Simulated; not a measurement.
# Monolayer HfNCl in a field along the normal: induced dipole (PBEsol)

A gate puts a field across monolayer HfNCl. How large is the induced dipole, and what happens to the gap?

All values are computed: unnamed code, PBEsol, plane waves, no spin–orbit coupling; sawtooth field with a dipole correction, atoms held at their zero-field places, cell area 11 Å². The field is the one in the vacuum. Energy changes count from the zero-field run.

```
field (V/Å)  dipole (e·Å)  energy change (meV)  gap on the path (eV)
       0.05         0.021                 -0.5                  2.33
        0.1             ?                    ?                     ?
        0.2         0.085                 -8.5                  2.33
        0.3         0.127                -19.1                  2.33
        0.4         0.170                -33.9                  2.33
```

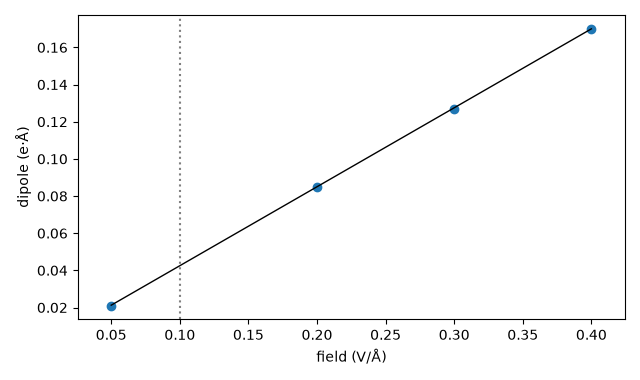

The shown rows (points), the fit (line) and the place of the withheld row (dotted).

**Fit.** A least-squares line through the shown values, as rounded, is dipole = 0.000 + 0.425 × field (V/Å); it misses them by 0.001 e·Å at most. The fit misses the rows by 0.000 e·Å on average, and their plain mean by 0.048 e·Å, so the fit does better. The slope is the electronic polarisability of the cell, α = 0.425 e·Å²/V. It also sets the energy, −αF²/2 for a sheet without a dipole of its own: -34.0 meV at 0.4 V/Å. From the weakest to the strongest field the gap on the path changes by +0.00 eV.

**The withheld row.** The prediction is 0.000 + 0.425 × (0.1) = 0.043 e·Å. The run gave dipole 0.042 e·Å, energy change -2.1 meV, gap on the path 2.33 eV. The miss in dipole is -0.001 e·Å, within the scatter of the fitted rows. The mean of the shown rows would have missed by -0.059 e·Å.

Ions don't move, so the lattice part of the screening is missing; semilocal functionals overestimate polarisabilities somewhat.

Wall times in the study that this comes from, which may hold more runs than are used here (HfNCl, 6 atoms, cutoff 420 eV), all on 4 threads of Arm Neoverse V2, shared host:

| run | level | k-mesh | runs | wall time |
| --- | --- | --- | --- | --- |
| relaxation of atoms | PBEsol+D3(BJ) | 6×6×1 | 1 | 4 s |
| SCF, states at listed k-points and DOS | PBEsol | 12×12×1 | 1 | 7.7 s |
| SCF and bands | PBEsol | 12×12×1 | 5 | 16 to 18 s each |

[Logs are printed without paths, hosts, clocks, repeated set-up lines and the standing remarks that a program may print on its own settings, such as how far it seeks lower states.]
